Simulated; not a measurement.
**Geometry relaxation of Co3O4 (part 1 of 3)**

System: Co3O4 (Imma, 14 atoms in the cell).
Method: DFT PBEsol, scalar-relativistic, plane waves, PAW, spin-polarised.

The structure derives from a Materials Project entry. Figures and captions count atoms from 1; the log counts them from 0 in places.

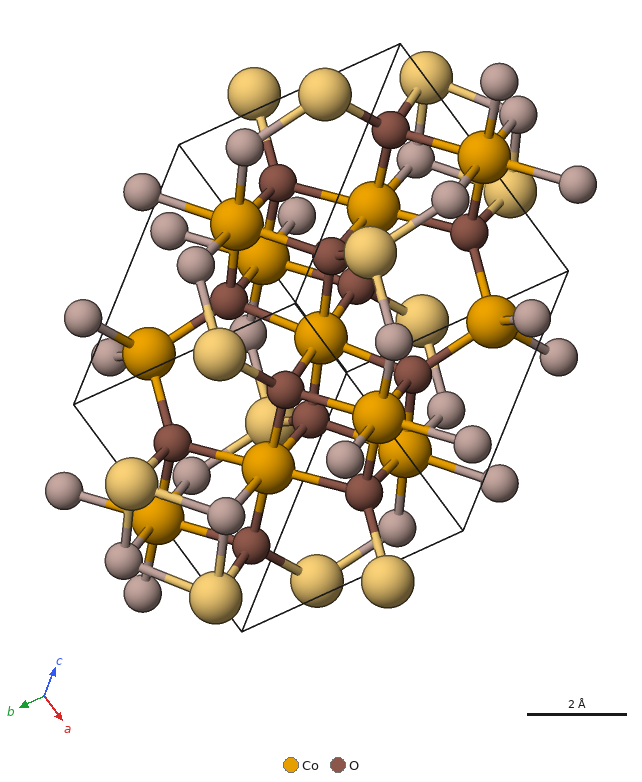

The input geometry (ball-and-stick view of the cell of the calculation, seen at an oblique angle; neighbours outside the cell are drawn fainter). An atom can appear more than once, as a periodic image.

## Key numbers

```json
{"quantity": "outcome", "value": "converged"}
{"quantity": "space group (tolerance 0.01 Å)", "value": "Imma (74) → Fd-3m (227)"}
{"quantity": "electrons treated", "value": "150"}
{"quantity": "free energy", "value": "−35039.1130 eV"}
{"quantity": "Fermi energy", "value": "13.259 eV"}
{"quantity": "gap on the k-point mesh", "value": "0.12 eV"}
{"quantity": "net moment of the cell", "value": "6.00 μB"}
{"quantity": "integrated absolute moment", "value": "6.05 μB"}
{"quantity": "pressure", "value": "0.00 GPa"}
{"quantity": "final volume", "value": "127.21 Å³"}
{"quantity": "largest force (length of the vector) at the end", "value": "0.008 eV/Å"}
{"quantity": "final cell", "value": "a = 5.645 Å, b = 5.645 Å, c = 5.645 Å, α = 120.01°, β = 120.00°, γ = 90.00°"}
{"quantity": "hardware", "value": "4 threads of Intel Xeon @ 2.50GHz (Skylake/Cascade Lake), 192 GiB of memory available, shared host"}
{"quantity": "wall time", "value": "5.8 min (CPU time 21 min)"}
{"quantity": "peak memory", "value": "1.4 GiB"}
```

## Notes

The electronic state found may not be the lowest one. The program warns: another magnetic order may lie lower. Semilocal DFT without U tends to delocalise the d electrons of such compounds and to underestimate the gap.

## Input file
```yaml
crystal:
  lattice:
    - [-3.0003545381, 3.0586295118, 3.9975655899]
    - [3.0003545381, -3.0586295118, 3.9975655899]
    - [3.0003545381, 3.0586295118, -3.9975655899]
  atoms:
    - { symbol: Co, position: [0.119815, 0.869815, 0.25], spin: 2.46 }
    - { symbol: Co, position: [0.880185, 0.130185, 0.75], spin: 2.46 }
    - { symbol: Co, position: [0.5, 0.5, 0.5] }
    - { symbol: Co, position: [0.5, 0.0, 0.0] }
    - { symbol: Co, position: [0.0, 0.5, 0.5] }
    - { symbol: Co, position: [0.5, 0.5, 0.0] }
    - { symbol: O, position: [0.718294, 0.7352585, 0.9830355] }
    - { symbol: O, position: [0.7388855, 0.719153, 0.4802675] }
    - { symbol: O, position: [0.2611145, 0.741382, 0.9802675] }
    - { symbol: O, position: [0.2611145, 0.280847, 0.5197325] }
    - { symbol: O, position: [0.252223, 0.7352585, 0.5169645] }
    - { symbol: O, position: [0.7388855, 0.258618, 0.0197325] }
    - { symbol: O, position: [0.281706, 0.2647415, 0.0169645] }
    - { symbol: O, position: [0.747777, 0.2647415, 0.4830355] }
basis:
  ecutwfc: 420
kpoints:
  mp_grid: { grid: [6, 6, 6] }
hamiltonian:
  xc: pbesol
scf:
  occupations: { method: gaussian, width: 0.1 }
output:
  forces: true
  stress: true
  eigenvalues: true
  populations: true
magnetization:
  spin_polarized: true
relax:
  adjacent_minimum: "off"
  f_tol: 0.05
  max_steps: 80
  cell: { stress_tol: 0.5 }
```

Launch command:
```bash
dft run input.yaml --threads 4 --pin off --max-ram 10240MiB --backend cpu --events-out ev --progress --plain --runs-dir out
```

## The program's output
```
Engine: dft, x86_64-unknown-linux-gnu
Pseudopotentials: kind: paw
Pseudopotential: Co, paw, valence charge 17, recommended cutoff 420 eV (normal), Co.paw
Pseudopotential: O, paw, valence charge 6, recommended cutoff 420 eV (normal), O.paw
Functional definition: PBEsol
  exchange = pbesol_x
  correlation = pbesol_c
Crystal: 14 atoms, lattice volume = 146.742 Å³
Basis set: ecut = 420 eV, 2885 PW (Γ), exchange–correlation on 80×80×80 points (8 copies of the dense FFT grid, shifted against one another)
Bands: 93, of which v1, the nominal top of the filled ones, is band 75 counted from 1 (74 counted from 0)
Symmetry: 8 space group operations
Space group: Imma (ITA 74), of the structure as read, at distance tolerance 5.3e-5 Å
Magnetic group: BNS 74.554 (UNI 652), of the structure as read, at distance tolerance 5.3e-5 Å
k-points: 46 of 216
Non-local potential: Co, projectors of the file, l = 0: 3, l = 1: 2, l = 2: 3, l = 3: 1
Non-local potential: O, projectors of the file, l = 0: 2, l = 1: 2, l = 2: 1
PAW form: soft (Blöchl's): semilocal exchange-correlation on the pseudo side does not see the compensation charge
PAW frozen core: Co, regenerated for the run's functional, and the local potential with it (the file was generated under x = pbe(κ = 0.804, μ = 0.2195149727645171), c = pbe(β = 0.06672455060314922))
PAW frozen core: O, regenerated for the run's functional, and the local potential with it (the file was generated under x = pbe(κ = 0.804, μ = 0.2195149727645171), c = pbe(β = 0.06672455060314922))
PAW one-centre angular grid: Co, 590 points (default); XC on 64 Gauss nodes
PAW one-centre angular grid: O, 110 points (default); XC on 64 Gauss nodes
Initial density: superposition of atomic densities (chi_scale 0.1, normalization cell, long waves kept (reshape's long-wave potential 0.01 eV rms))
Starting moments: Σ|m| = 4.92 μB on 2 of 14 sites
Initial wavefunctions: pseudopotential atomic-orbital guess
Functional: x = pbesol(κ = 0.804, μ = 0.12345679012345678), c = pbesol(β = 0.046)
SCF iter   1: F=—  HF=-35030.854022 eV  |F-HF|=—  |Δ(HF+E_count)|=         —  Δρ=9.89e-2 (↑9.89e-2 ↓9.42e-2)  dr2=3.93e1  dr2_m=3.82e-1  M=5.670 μB ∫|m|=5.840 μB  β_m=0.30  ethr=3.10e-3  ⟨swp⟩=5.9  Hψ=27739  notcnv=0  defer=27
Mixer restart at iter 1: flushing history
preconditioner: auto → Kerker (q_TF=auto, 2.738 Å⁻¹)  [metal: Δε(μ)=0.009 eV  Ē_g=9.001 eV  σ=0.100 eV  W_gap=0.05  n_scr=58 (ndim 8)  ℏωp=31.0 eV  f_vac=0.000  D(μ)=11.00/eV (n_scr^D=128)]
spin=Collinear: Kerker preconditioning applied to the charge; magnetization (m = ρ↑ − ρ↓) channel mixes plain (no charge-response kernel on spin).
SCF iter   2: F=—  HF=-35034.810039 eV  |F-HF|=—  |Δ(HF+E_count)|=    3.96e0  Δρ=4.45e-2 (↑4.45e-2 ↓4.12e-2)  dr2=6.26e0  dr2_m=3.62e-1  M=5.931 μB ∫|m|=6.169 μB  β_m=0.38  ethr=3.10e-3  ⟨swp⟩=3.0  Hψ=18258  notcnv=0  defer=799
SCF iter   3: F=—  HF=-35036.497160 eV  |F-HF|=—  |Δ(HF+E_count)|=    1.69e0  Δρ=2.51e-2 (↑2.36e-2 ↓2.51e-2)  dr2=2.19e0  dr2_m=1.34e-1  M=5.994 μB ∫|m|=6.284 μB  β_m=0.59  ethr=3.10e-3  ⟨swp⟩=2.1  Hψ=10943  notcnv=0  defer=806
SCF iter   4: F=—  HF=-35036.756335 eV  |F-HF|=—  |Δ(HF+E_count)|=   2.59e-1  Δρ=1.23e-2 (↑1.23e-2 ↓1.16e-2)  dr2=5.26e-1  dr2_m=2.01e-3  M=6.000 μB ∫|m|=6.387 μB  β_m=0.79  ethr=1.46e-3  ⟨swp⟩=2.1  Hψ=13255  notcnv=0  defer=806
SCF iter   5: F=—  HF=-35036.847462 eV  |F-HF|=—  |Δ(HF+E_count)|=   9.11e-2  Δρ=9.70e-3 (↑8.29e-3 ↓9.70e-3)  dr2=3.76e-1  dr2_m=1.76e-3  M=6.000 μB ∫|m|=6.425 μB  β_m=0.67  ethr=3.51e-4  ⟨swp⟩=2.2  Hψ=17513  notcnv=0  defer=826
SCF iter   6: F=—  HF=-35036.786174 eV  |F-HF|=—  |Δ(HF+E_count)|=   6.13e-2  Δρ=4.04e-3 (↑2.80e-3 ↓4.04e-3)  dr2=4.25e-2  dr2_m=1.62e-3  M=5.999 μB ∫|m|=6.400 μB  β_m=0.75  ethr=2.50e-4  ⟨swp⟩=2.1  Hψ=16108  notcnv=0  defer=826
SCF iter   7: F=—  HF=-35036.794046 eV  |F-HF|=—  |Δ(HF+E_count)|=         —  Δρ=4.03e-3 (↑1.11e-3 ↓4.03e-3)  dr2=1.90e-2  dr2_m=6.32e-3  M=5.999 μB ∫|m|=6.368 μB  β_m=0.75  ethr=2.83e-5  ⟨swp⟩=2.0  Hψ=11235  notcnv=0  defer=832
Mixer restart at iter 7: flushing history
SCF iter   8: F=—  HF=-35036.799070 eV  |F-HF|=—  |Δ(HF+E_count)|=   5.02e-3  Δρ=2.23e-3 (↑2.23e-3 ↓1.80e-3)  dr2=1.30e-2  dr2_m=1.81e-4  M=6.000 μB ∫|m|=6.380 μB  β_m=0.68  ethr=1.27e-5  ⟨swp⟩=2.0  Hψ=16086  notcnv=0  defer=845
SCF iter   9: F=—  HF=-35036.797466 eV  |F-HF|=—  |Δ(HF+E_count)|=   1.60e-3  Δρ=1.57e-3 (↑3.97e-4 ↓1.57e-3)  dr2=3.95e-3  dr2_m=7.76e-4  M=5.999 μB ∫|m|=6.365 μB  β_m=0.71  ethr=8.69e-6  ⟨swp⟩=2.0  Hψ=16087  notcnv=0  defer=840
SCF iter  10: F=—  HF=-35036.797479 eV  |F-HF|=—  |Δ(HF+E_count)|=   1.24e-5  Δρ=3.09e-4 (↑3.09e-4 ↓2.87e-4)  dr2=6.02e-4  dr2_m=4.80e-5  M=6.000 μB ∫|m|=6.371 μB  β_m=0.85  ethr=2.63e-6  ⟨swp⟩=2.0  Hψ=10315  notcnv=0  defer=840
SCF iter  11: F=—  HF=-35036.797618 eV  |F-HF|=—  |Δ(HF+E_count)|=   1.39e-4  Δρ=2.55e-4 (↑2.55e-4 ↓1.65e-4)  dr2=3.28e-4  dr2_m=1.09e-5  M=6.000 μB ∫|m|=6.371 μB  β_m=0.88  ethr=4.01e-7  ⟨swp⟩=2.3  Hψ=13081  notcnv=0  defer=838
SCF iter  12: F=—  HF=-35036.797658 eV  |F-HF|=—  |Δ(HF+E_count)|=   4.00e-5  Δρ=2.59e-4 (↑1.64e-4 ↓2.59e-4)  dr2=1.22e-4  dr2_m=1.83e-5  M=6.000 μB ∫|m|=6.370 μB  β_m=0.70  ethr=2.19e-7  ⟨swp⟩=2.0  Hψ=14618  notcnv=0  defer=838
SCF iter  13: F=—  HF=-35036.797646 eV  |F-HF|=—  |Δ(HF+E_count)|=   1.15e-5  Δρ=1.66e-4 (↑3.60e-5 ↓1.66e-4)  dr2=3.84e-5  dr2_m=6.60e-6  M=6.000 μB ∫|m|=6.369 μB  β_m=0.76  ethr=8.13e-8  ⟨swp⟩=2.0  Hψ=14661  notcnv=0  defer=838
SCF iter  14: F=—  HF=-35036.797646 eV  |F-HF|=—  |Δ(HF+E_count)|=   2.11e-7  Δρ=4.92e-5 (↑3.69e-5 ↓4.92e-5)  dr2=6.62e-6  dr2_m=2.09e-7  M=6.000 μB ∫|m|=6.369 μB  β_m=0.67  ethr=2.56e-8  ⟨swp⟩=2.0  Hψ=10397  notcnv=0  defer=838
SCF iter  15: F=—  HF=-35036.797646 eV  |F-HF|=—  |Δ(HF+E_count)|=   9.08e-7  Δρ=2.17e-5 (↑1.40e-5 ↓2.17e-5)  dr2=1.01e-6  dr2_m=1.26e-7  M=6.000 μB ∫|m|=6.369 μB  β_m=0.75  ethr=4.41e-9  ⟨swp⟩=2.0  Hψ=15289  notcnv=0  defer=838
SCF iter  16: F=—  HF=-35036.797646 eV  |F-HF|=—  |Δ(HF+E_count)|=   6.69e-8  Δρ=1.59e-5 (↑6.64e-6 ↓1.59e-5)  dr2=4.41e-7  dr2_m=8.69e-8  M=6.000 μB ∫|m|=6.369 μB  β_m=0.88  ethr=6.72e-10  ⟨swp⟩=2.0  Hψ=9868  notcnv=0  defer=838
SCF iter  17: F=—  HF=-35036.797646 eV  |F-HF|=—  |Δ(HF+E_count)|=   8.91e-8  Δρ=5.56e-6 (↑4.64e-6 ↓5.56e-6)  dr2=1.37e-7  dr2_m=3.02e-9  M=6.000 μB ∫|m|=6.369 μB  β_m=0.94  ethr=2.94e-10  ⟨swp⟩=2.0  Hψ=15219  notcnv=0  defer=838
SCF iter  18: F=—  HF=-35036.797646 eV  |F-HF|=—  |Δ(HF+E_count)|=   7.73e-9  Δρ=3.19e-6 (↑1.31e-6 ↓3.19e-6)  dr2=2.09e-8  dr2_m=2.75e-9  M=6.000 μB ∫|m|=6.368 μB  β_m=0.97  ethr=9.11e-11  ⟨swp⟩=2.1  Hψ=12559  notcnv=0  defer=838
SCF iter  19: F=—  HF=-35036.797646 eV  |F-HF|=—  |Δ(HF+E_count)|=   3.33e-9  Δρ=2.28e-6 (↑7.61e-7 ↓2.28e-6)  dr2=1.05e-8  dr2_m=1.10e-9  M=6.000 μB ∫|m|=6.368 μB  β_m=0.98  ethr=1.39e-11  ⟨swp⟩=2.0  Hψ=12477  notcnv=0  defer=838
SCF iter  20: F=-35036.797646 eV  HF=-35036.797646 eV  |F-HF|=3.75e-9  |Δ(HF+E_count)|=  6.04e-10  Δρ=1.31e-6 (↑3.83e-7 ↓1.31e-6)  dr2=4.33e-9  dr2_m=3.68e-10  M=6.000 μB ∫|m|=6.368 μB  ethr=6.99e-12  ⟨swp⟩=9.4  Hψ=28935  notcnv=0
SCF 1 converged in 20 iterations: F = -35036.797646 eV  dr2 = 4.33e-9
  greatest PAW one-centre occupation: 1.003 electrons in one spin orbital (limit 2), on the Co atom at site 1 (counted from 0), in its partial waves of l = 1
relax step   1: F+E_penalty+E_count = -35036.79764566 eV  Δ(F+E_penalty+E_count) = +0.000e0 eV  max|allowed force component| = 1.052e0 eV/Å  Δτ_max = 0.0000 Å  P = -24.126 GPa  Ω = 146.742 Å³  (20 SCF iters, dr2 threshold 1.00e-7 eV, accepted)
Crystal: 14 atoms, lattice volume = 135.956 Å³
Basis set: ecut = 420 eV, 2669 PW (Γ), exchange–correlation on 80×80×80 points (8 copies of the dense FFT grid, shifted against one another)
Initial density: handed on by an earlier stage of this run
Starting moments: Σ|m| = 4.92 μB on 2 of 14 sites; this step starts from the density that it was given
Initial wavefunctions: those handed on with the density
iter 1 solved again at ethr=9.71e-5 eV; its pass at ethr=3.10e-3 eV (dr2=1.46e-1 eV) is discarded
SCF iter   1: F=—  HF=-35038.278185 eV  |F-HF|=—  |Δ(HF+E_count)|=         —  Δρ=1.28e-2 (↑4.73e-3 ↓1.28e-2)  dr2=1.46e-1  dr2_m=6.41e-2  M=6.000 μB ∫|m|=6.132 μB  β_m=0.30  ethr=9.71e-5  ⟨swp⟩=1.9  Hψ=36744  notcnv=0
preconditioner: auto → Kerker (q_TF=auto, 2.773 Å⁻¹)  [metal: Δε(μ)=0.033 eV  Ē_g=9.823 eV  σ=0.100 eV  W_gap=0.18  n_scr=58 (ndim 8)  ℏωp=32.2 eV  f_vac=0.026  D(μ)=3.29/eV (n_scr^D=14)]
spin=Collinear: Kerker preconditioning applied to the charge; magnetization (m = ρ↑ − ρ↓) channel mixes plain (no charge-response kernel on spin).
SCF iter   2: F=—  HF=-35038.351274 eV  |F-HF|=—  |Δ(HF+E_count)|=   7.31e-2  Δρ=6.57e-3 (↑4.70e-3 ↓6.57e-3)  dr2=3.69e-2  dr2_m=2.57e-2  M=6.000 μB ∫|m|=6.134 μB  β_m=0.46  ethr=9.71e-5  ⟨swp⟩=2.0  Hψ=10892  notcnv=0
SCF iter   3: F=—  HF=-35038.430655 eV  |F-HF|=—  |Δ(HF+E_count)|=   7.94e-2  Δρ=3.27e-3 (↑2.05e-3 ↓3.27e-3)  dr2=1.55e-2  dr2_m=4.97e-3  M=6.000 μB ∫|m|=6.123 μB  β_m=0.56  ethr=2.46e-5  ⟨swp⟩=2.2  Hψ=11595  notcnv=0
SCF iter   4: F=—  HF=-35038.444436 eV  |F-HF|=—  |Δ(HF+E_count)|=   1.38e-2  Δρ=1.92e-3 (↑1.01e-3 ↓1.92e-3)  dr2=1.25e-2  dr2_m=4.99e-4  M=6.000 μB ∫|m|=6.118 μB  β_m=0.78  ethr=1.03e-5  ⟨swp⟩=2.4  Hψ=12179  notcnv=0
SCF iter   5: F=—  HF=-35038.444637 eV  |F-HF|=—  |Δ(HF+E_count)|=   2.00e-4  Δρ=5.25e-4 (↑3.52e-4 ↓5.25e-4)  dr2=1.90e-3  dr2_m=3.10e-5  M=6.000 μB ∫|m|=6.114 μB  β_m=0.89  ethr=8.34e-6  ⟨swp⟩=2.1  Hψ=10249  notcnv=0  defer=1
SCF iter   6: F=—  HF=-35038.444671 eV  |F-HF|=—  |Δ(HF+E_count)|=   3.44e-5  Δρ=7.23e-4 (↑3.24e-4 ↓7.23e-4)  dr2=8.33e-4  dr2_m=9.25e-5  M=6.000 μB ∫|m|=6.109 μB  β_m=0.94  ethr=1.27e-6  ⟨swp⟩=2.1  Hψ=10874  notcnv=0  defer=1
SCF iter   7: F=—  HF=-35038.444784 eV  |F-HF|=—  |Δ(HF+E_count)|=   1.13e-4  Δρ=5.95e-4 (↑3.54e-4 ↓5.95e-4)  dr2=6.86e-4  dr2_m=4.35e-5  M=6.000 μB ∫|m|=6.107 μB  β_m=0.75  ethr=5.55e-7  ⟨swp⟩=2.0  Hψ=15427  notcnv=0  defer=1
SCF iter   8: F=—  HF=-35038.444706 eV  |F-HF|=—  |Δ(HF+E_count)|=   7.86e-5  Δρ=1.01e-4 (↑8.70e-5 ↓1.01e-4)  dr2=2.62e-5  dr2_m=1.75e-6  M=6.000 μB ∫|m|=6.107 μB  β_m=0.73  ethr=4.57e-7  ⟨swp⟩=2.0  Hψ=10505  notcnv=0  defer=1
SCF iter   9: F=—  HF=-35038.444707 eV  |F-HF|=—  |Δ(HF+E_count)|=   1.20e-6  Δρ=7.15e-5 (↑6.50e-5 ↓7.15e-5)  dr2=1.74e-5  dr2_m=2.08e-7  M=6.000 μB ∫|m|=6.107 μB  β_m=0.69  ethr=1.75e-8  ⟨swp⟩=2.0  Hψ=15351  notcnv=0  defer=1
SCF iter  10: F=—  HF=-35038.444707 eV  |F-HF|=—  |Δ(HF+E_count)|=   3.48e-7  Δρ=5.18e-5 (↑3.08e-5 ↓5.18e-5)  dr2=8.08e-6  dr2_m=2.25e-7  M=6.000 μB ∫|m|=6.107 μB  β_m=0.80  ethr=1.16e-8  ⟨swp⟩=2.0  Hψ=10272  notcnv=0  defer=1
SCF iter  11: F=—  HF=-35038.444707 eV  |F-HF|=—  |Δ(HF+E_count)|=   4.89e-9  Δρ=1.98e-5 (↑9.54e-6 ↓1.98e-5)  dr2=7.01e-7  dr2_m=6.41e-8  M=6.000 μB ∫|m|=6.107 μB  β_m=0.79  ethr=5.38e-9  ⟨swp⟩=2.3  Hψ=11618  notcnv=0  defer=1
SCF iter  12: F=-35038.444706 eV  HF=-35038.444707 eV  |F-HF|=1.16e-6  |Δ(HF+E_count)|=   1.81e-7  Δρ=2.83e-5 (↑8.23e-6 ↓2.83e-5)  dr2=1.37e-6  dr2_m=1.64e-7  M=6.000 μB ∫|m|=6.107 μB  ethr=4.68e-10  ⟨swp⟩=5.4  Hψ=29330  notcnv=0
SCF 2 converged in 12 iterations: F = -35038.444706 eV  dr2 = 1.37e-6
[... from here on the iterations of each SCF are left out, up to the last one ...]
relax step   2: F+E_penalty+E_count = -35038.44470622 eV  Δ(F+E_penalty+E_count) = -1.647e0 eV  max|allowed force component| = 8.492e-1 eV/Å  Δτ_max = 0.0234 Å  P = -13.182 GPa  Ω = 135.956 Å³  energy of the carried Pulay correction = +5.588e-2 eV  (12 SCF iters, dr2 threshold 1.40e-6 eV, accepted)
```
